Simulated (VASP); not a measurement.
## PbF2 (Fluorocronite): energy above the lowest point against volume scale, fitted and tested on a withheld row

System: PbF2 (Fluorocronite), 1 Pb and 2 F in the cell, space group Fm-3m. From the study “PbF2 (Fluorocronite) with PBE: from relaxation to properties”.

Method: PBE; plane waves and PAW (Pb_d, F) (VASP 6.6.1). Settings shared by all rows: PAW datasets (Pb_d, F), PAW release PBE 64, 7×7×7 k-mesh, ENCUT 520 eV, ISMEAR 0, SIGMA 0.05 eV. Spin-orbit coupling is left out, and with elements this heavy it would split and shift bands near the edges, and it can change the kind of a small gap. No search among competing phases was made, and a listed structure need not be the one stable at ambient conditions. All values are for a static lattice at zero temperature.

The table, with one value held back:

| volume scale | energy above the lowest point (meV/atom) |
| --- | --- |
| 0.94 | ? |
| 0.96 | 8.20 |
| 0.98 | 2.42 |
| 1 | 0.00 |
| 1.02 | 0.70 |
| 1.04 | 4.13 |
| 1.06 | 9.96 |

Q: What energy above the lowest point should the row at volume scale = 0.94 hold? Fit a suitable law to the other rows.

**Law.** Energy against volume follows the Birch–Murnaghan form, which is a polynomial in the Eulerian strain: third order, a cubic in t = (V/1)^(−2/3) − 1. In symbols, E = c0 + c1 t + c2 t² + c3 t³, with energy above the lowest point in meV/atom.

**Fit.** Least squares on 6 rows gives c0 = 0.020916, c1 = 59.2491, c2 = 8522.17 and c3 = 3060.71.

| volume scale | t | computed | fit | computed − fit |
| --- | --- | --- | --- | --- |
| 0.96 | 0.027588 | 8.20 | 8.206 | -0.006 |
| 0.98 | 0.01356 | 2.42 | 2.399 | 0.021 |
| 1 | 0 | 0.00 | 0.021 | -0.021 |
| 1.02 | -0.013115 | 0.70 | 0.703 | -0.003 |
| 1.04 | -0.025808 | 4.13 | 4.116 | 0.014 |
| 1.06 | -0.038101 | 9.96 | 9.966 | -0.006 |

The slope vanishes at t = -0.003483, so the minimum lies at V = 1 × (1 + t)^(−3/2) = 1.005.

**Prediction.** At volume scale = 0.94, t = 0.042113, so the law predicts 17.859 meV/atom. The computed value is 17.84 meV/atom, 0.019 below the prediction. The row lies beyond the fitted rows, so this is an extrapolation. The miss is 1.3 times the rms residual of the fit, 0.014.

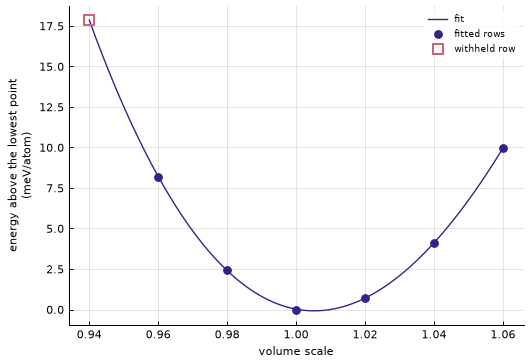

The rows, the fitted law and the withheld row.

Measured cost of this study's runs, whether or not they are used above (VASP, SCF, PBE, PbF2, 3 atoms, k-mesh 7×7×7, cutoff 520 eV): 6 runs, 17 to 26 s each, on 2 MPI ranks of AMD EPYC 7R43 (Zen 3), shared host.

[Hosts, paths, dates, database ids (printed as entryN), source tags and the programs' standing remarks are cut or masked in the printed files.]

[A measured line is paired with the nearest computed mode of its activity, which favours agreement.]

[In band tables of VASP the shares of atoms and orbitals are scaled to a sum of 1 inside the atoms' spheres.]
